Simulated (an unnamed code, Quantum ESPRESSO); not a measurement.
**CsBr (Pm-3m): a worked LO-TO splitting**

How high does the longitudinal optical mode of CsBr (Pm-3m) lie, given the transverse one, the Born charge and ε∞?

Program: Quantum ESPRESSO 8.0 development, patched. Level of theory: DFT LDA, scalar-relativistic, plane waves, PseudoDojo norm-conserving pseudopotentials. Results are calculated unless marked as measured.

The database entry behind the starting cell differs from later determinations by our own check (0.1 to 0.3 % short, probably kX units), so it need not match the best structure at ambient conditions.

## Step 1: Set-up

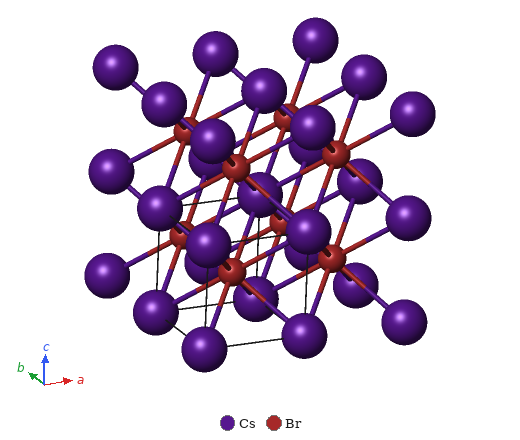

The starting structure, seen slightly off an axis (caesium purple, bromine red). 2×2×2 cells are drawn. Some periodic images of atoms are drawn too.

This is the cell after its relaxation at this level of theory, not the database cell from which that began.

## Step 2: What the response run gave

A linear-response run on the relaxed cell, with the response to an electric field; only its zone-centre results are used. Cutoff 48 Ry, k mesh 6×6×6.

Log:

```text
[banners, grids, parts of the stress and lines that vanish by symmetry left out]
Program PHONON v.8.0dev
     Dynamical matrices for q-points given in input
     (   1q-points):
[...]
Exchange-correlation= PW
                           (   1   4   0   0   0   0   0)
[...]
kinetic-energy cut-off    =      48.0000  Ry
     charge density cut-off    =     192.0000  Ry
     convergence threshold     =      1.0E-18
[...]
Exchange-correlation= PW
                           (   1   4   0   0   0   0   0)
[...]
q = (   0.0000000   0.0000000   0.0000000 )
     49 Sym.Ops. (with q -> -q+G )
     G cutoff =  297.3317  (  21559 G-vectors)     FFT grid: ( 36, 36, 36)
     number of k points=    20
[...]
Mode symmetry, O_h (m-3m)  point group:
[...]
Dielectric constant
[...]
End of electric fields calculation
          Dielectric constant in cartesian axis
          (       3.387359396       0.000000000       0.000000000 )
          (       0.000000000       3.387359396       0.000000000 )
          (       0.000000000       0.000000000       3.387359396 )
          Effective charges (d Force / dE) in cartesian axis without acoustic sum rule applied (asr)
           atom    1  Cs    Mean Z*:        1.33171
      Ex  (        1.33171        0.00000        0.00000 )
      Ey  (        0.00000        1.33171        0.00000 )
      Ez  (        0.00000        0.00000        1.33171 )
           atom    2  Br    Mean Z*:       -1.33315
      Ex  (       -1.33315        0.00000        0.00000 )
      Ey  (        0.00000       -1.33315        0.00000 )
      Ez  (        0.00000        0.00000       -1.33315 )
          Effective charges Sum: Mean:       -0.00144
[...]
Effective charges (d Force / dE) in cartesian axis with asr applied:
           atom    1  Cs    Mean Z*:        1.33243
[...]
atom    2  Br    Mean Z*:       -1.33243
[...]
Dielectric constant from finite-differences
          (       3.387368456       0.000000000       0.000000000 )
          (       0.000000000       3.387368456       0.000000000 )
          (       0.000000000       0.000000000       3.387368456 )
[...]
(       0.000000000       0.000000000       0.000000000 )
          (       0.000000000       0.000000000       0.000000000 )
          (       0.000000000       0.000000000       0.000000000 )
          (       0.000000000       0.000000000      -0.000000000 )
          (       0.000000000       0.000000000       0.000000000 )
          (       0.000000000       0.000000000       0.000000000 )
          (       0.000000000      -0.000000000       0.000000000 )
          (       0.000000000       0.000000000       0.000000000 )
[...]
(       0.000000000       0.000000000       0.000000000 )
          (       0.000000000       0.000000000       0.000000000 )
          (       0.000000000       0.000000000       0.000000000 )
          (       0.000000000       0.000000000       0.000000000 )
          (       0.000000000       0.000000000       0.000000000 )
[...]
Representation #   1 modes #   1   2   3
[...]
End of self-consistent calculation
     Convergence has been achieved
     Representation #   2 modes #   4   5   6
[...]
End of self-consistent calculation
     Convergence has been achieved
[...]
Dielectric constant in cartesian axis
          (       3.387359396       0.000000000       0.000000000 )
          (       0.000000000       3.387359396       0.000000000 )
          (       0.000000000       0.000000000       3.387359396 )
          Effective charges (d Force / dE) in cartesian axis without acoustic sum rule applied (asr)
           atom    1  Cs    Mean Z*:        1.33171
      Ex  (        1.33171        0.00000        0.00000 )
      Ey  (        0.00000        1.33171        0.00000 )
      Ez  (        0.00000        0.00000        1.33171 )
           atom    2  Br    Mean Z*:       -1.33315
      Ex  (       -1.33315        0.00000        0.00000 )
      Ey  (        0.00000       -1.33315        0.00000 )
      Ez  (        0.00000        0.00000       -1.33315 )
          Effective charges Sum: Mean:       -0.00144
[...]
Effective charges (d Force / dE) in cartesian axis with asr applied:
           atom    1  Cs    Mean Z*:        1.33243
[...]
atom    2  Br    Mean Z*:       -1.33243
[...]
q = (    0.000000000   0.000000000   0.000000000 )
[...]
freq (    1) =       0.012614 [THz] =       0.420766 [cm-1]
     freq (    2) =       0.012614 [THz] =       0.420766 [cm-1]
     freq (    3) =       0.012614 [THz] =       0.420766 [cm-1]
     freq (    4) =       2.449584 [THz] =      81.709340 [cm-1]
     freq (    5) =       2.449584 [THz] =      81.709340 [cm-1]
     freq (    6) =       2.449584 [THz] =      81.709340 [cm-1]
[...]
Mode symmetry, O_h (m-3m)  point group:
     freq (   1-   3) =          0.4  [cm-1]   --> T_1u G_15  G_4- I
     freq (   4-   6) =         81.7  [cm-1]   --> T_1u G_15  G_4- I

   JOB DONE.
```

| quantity | value |
| --- | --- |
| cell volume Ω (Å³) | 70.836 |
| mass of Cs (u) | 132.905 |
| mass of Br (u) | 79.904 |
| Born charge of Cs, raw (e) | 1.332 |
| Born charge of Br, raw (e) | -1.333 |
| ε∞ | 3.387 |
| ω(TO) after the sum rule (cm⁻¹) | 81.7 |

## Step 3: The calculation

The charges must sum to zero over the cell; taking off their mean, -0.001 e, leaves Z* = 1.332 e on Cs. In the polar mode Cs moves against Br, so the reduced mass is μ = 132.91 × 79.90 / 212.81 = 49.902 u.

A longitudinal wave builds up a field that adds to the restoring force: ω(LO)² = ω(TO)² + 4π Z*² / (μ Ω ε∞), in Hartree atomic units. With μ = 90966 electron masses and Ω = 478.02 bohr³ the second term is 1.5147e-07 Ha², or 7296 cm⁻² (1 Ha = 219474.6 cm⁻¹).

So ω(LO) = √(6677 + 7296) = 118.2 cm⁻¹, and by the Lyddane-Sachs-Teller relation ε₀ = ε∞ (ω(LO)/ω(TO))² = 7.09.

## Step 4: Check against the program

The analysis program adds the same non-analytic term to the full matrix, here for q along (1 0 0).

Log:

```text
[banner, memory and clock lines left out]
Program DYNMAT v.8.0dev

     Reading Dynamical Matrix from file g.dyn
     ...Force constants read
     ...epsilon and Z* read
     ...Raman cross sections read

     Polarizability (A^3 units)
     multiply by 0.556859 for Clausius-Mossotti correction (not under assume_isolated = 'mt')
        13.457393    0.000000    0.000000
         0.000000   13.457393    0.000000
         0.000000    0.000000   13.457393

     IR activities are in (D/A)^2/amu units

# mode   [cm-1]    [THz]      IR
    1     -0.00   -0.0000    0.0000
    2      0.00    0.0000    0.0000
    3      0.00    0.0000    0.0000
    4     81.71    2.4495    0.8208
    5     81.71    2.4495    0.8208
    6    118.20    3.5436    0.8208
```

ε₀ comes from the program's run without a direction of q.

| quantity | by hand | program |
| --- | --- | --- |
| ω(LO) (cm⁻¹) | 118.2 | 118.2 |
| ε₀ | 7.09 | 7.09 |

## Step 5: Outcome

| Quantity | Value |
| --- | --- |
| TO mode | 81.71 cm⁻¹ |
| LO mode | 118.2 cm⁻¹ |
| static dielectric constant | 7.089 |

The LO mode of CsBr (Pm-3m) lies at 118 cm⁻¹, 36 cm⁻¹ above the TO mode; the formula meets the program within 0.1 cm⁻¹, as it must for a cubic crystal with one polar mode. ω(LO)² − ω(TO)² goes with Z*²/ε∞: an error of 5 % in ε∞ would move the LO mode by 1.5 cm⁻¹, and semilocal functionals tend to overestimate ε∞. These are harmonic values at zero temperature, at the volume of this functional, for the structure held cubic; stability elsewhere in the zone is no part of this calculation.

Measured cost of this study's runs, whether or not they are used above (LDA, CsBr, 2 atoms, k-mesh 6×6×6, cutoff 48 Ry), on shared hosts:

| program | run | hardware | runs | wall time |
| --- | --- | --- | --- | --- |
| Quantum ESPRESSO's pw.x | SCF | 2 MPI ranks of Intel Xeon Platinum 8488C (Sapphire Rapids) | 1 | 6 s |
| Quantum ESPRESSO's ph.x | phonons by linear response | 2 MPI ranks of Intel Xeon Platinum 8488C (Sapphire Rapids) | 1 | 2.8 min |
| Quantum ESPRESSO's dynmat.x | zone-centre modes, IR and Raman | 1 thread of Intel Xeon Platinum 8488C (Sapphire Rapids) | 2 | 0.73 to 0.74 s each |

Each time is that of one step. Some steps read the files of earlier runs, which need not all be listed here.

[Host names and launcher messages were left out of these logs when they were recorded.]

[Logs are printed without paths, hosts, clocks, repeated set-up lines and the standing remarks that a program may print on its own settings, such as how far it seeks lower states.]

[Hosts, paths, dates, database ids (printed as entryN), source tags and the programs' standing remarks are cut or masked in the printed files.]
